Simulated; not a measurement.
# CuCl: band gap by functional

Nantokite (CuCl) (space group F4̄3m, No. 216); a = 5.406 Å. Every run used the same cell, in the unnamed code. The cell is the measured one.

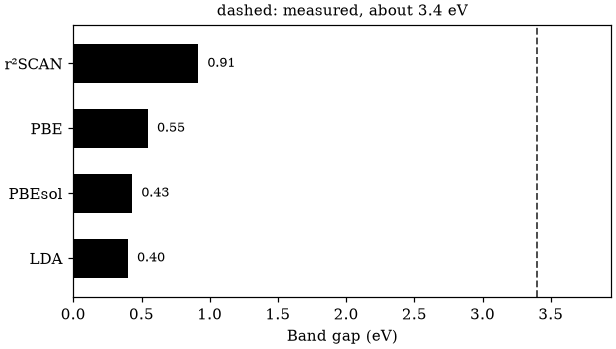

LDA gives the smallest gap, 0.40 eV, and r²SCAN the largest, 0.91 eV. Beside the measured gap of about 3.4 eV, LDA lies 88 % too low and r²SCAN 73 % too low. All place the band edges at Γ, so the gap is direct.

Values given without a source come from calculations.

Measured cost of this study's runs, whether or not they are used above (CuCl, 2 atoms), all on 4 threads of Arm Neoverse V2, shared host:

| program | run | level | k-mesh | cutoff | dense mesh | runs | wall time |
| --- | --- | --- | --- | --- | --- | --- | --- |
| unnamed code | SCF | PBEsol, spin-polarised | 6×6×6 | 420 eV | – | 1 | 1.7 s |
| unnamed code | SCF | PBEsol | 12×12×12 | 420 eV | – | 2 | 1.6 s each |
| unnamed code | SCF, dense-mesh levels and bands, from a saved state | PBEsol | 12×12×12 | 420 eV | 22×22×22 | 1 | 5.9 s |
| unnamed code | SCF and states at listed k-points, from a saved state | PBEsol | 12×12×12 | 420 eV | – | 2 | 2.7 to 3.3 s each |
| BoltzTraP2 | BoltzTraP2 interpolation and integration | PBEsol | – | – | 22×22×22 | 1 | 4.5 s |
| unnamed code | SCF and states at listed k-points | PBEsol | 10×10×10 | 420 eV | – | 8 | 1.4 to 2.7 s each |
| unnamed code | relaxation of atoms and states at listed k-points | PBEsol | 10×10×10 | 420 eV | – | 4 | 9.2 to 9.7 s each |
| unnamed code | cell relaxation | PBEsol | 12×12×12 | 420 eV | – | 1 | 8.9 s |
| unnamed code | SCF, dense-mesh levels and bands, from a saved state | PBEsol | 12×12×12 | 420 eV | 18×18×18 | 1 | 4.1 s |
| unnamed code | SCF | PBEsol | 12×12×12 | 1251.7 eV | – | 1 | 6.7 s |
| unnamed code | SCF, dense-mesh levels and bands, from a saved state | PBEsol | 12×12×12 | 1251.7 eV | 18×18×18 | 1 | 17 s |
| unnamed code | SCF and states at listed k-points, from a saved state | PBEsol | 12×12×12 | 1251.7 eV | – | 1 | 11 s |
